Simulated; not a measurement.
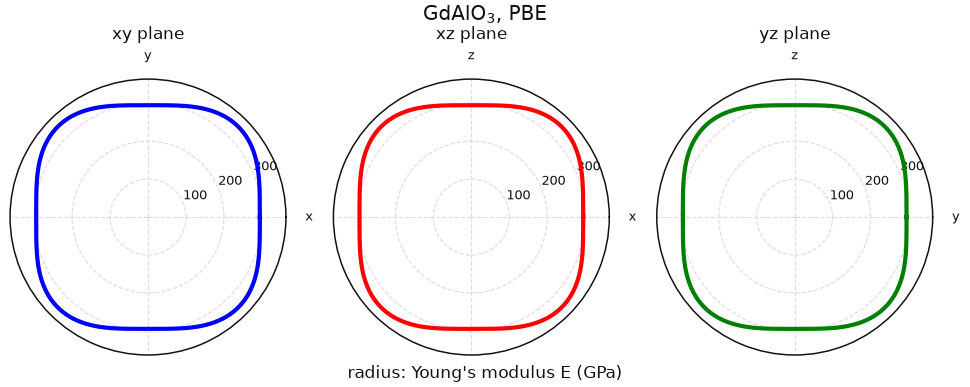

Plotted: Young's modulus as a function of direction in the xy, xz and yz planes for GdAlO₃, space group Pm-3m (No. 221).

The given structure:
```xyz
5
Lattice="3.7371 0.0000 0.0000 0.0000 3.7371 0.0000 0.0000 0.0000 3.7371" Properties=species:S:1:pos:R:3 pbc="T T T"
Gd    0.0000    0.0000    0.0000
Al    1.8686    1.8686    1.8686
O     0.0000    1.8686    1.8686
O     1.8686    0.0000    1.8686
O     1.8686    1.8686    0.0000
```

How it was computed, with an electronic-structure code: elastic stress-strain coefficients at zero temperature from small strains of the given cell, Voigt order xx yy zz yz xz xy, Cartesian axes of the cell vectors; plane waves with PAW datasets, Γ-centred k mesh. Level: PBE, collinear spin. The state reached is ferromagnetic.

- wave cutoff: 420 eV
- k mesh: 8×8×8
- occupations: Gaussian
- smearing width: 0.02 eV
- ions: relaxed
- strain amplitude: 0.002

Q: How anisotropic is Young's modulus?

A: Over all directions E runs from 295 to 353 GPa, a ratio of 1.20.

Q: What is E along the Cartesian axes and along their diagonal?

A: E is 295 GPa along x, y and z alike, and 353 GPa along the body diagonal x + y + z.

Keep in mind: cell is a saddle point at the zone centre; f shell without U.

The PBE elastic-constant run behind this (5 atoms in its input) needed 28 s of wall time on one thread of AMD EPYC 9R45 (Zen 5), with a peak memory of 0.61 GiB. The command was `dft run input.yaml --threads 1 --pin off --max-ram 2560MiB --backend cpu --events-out ev --progress --plain --runs-dir out`. The host was shared, so the time is rough. The program was a development build.
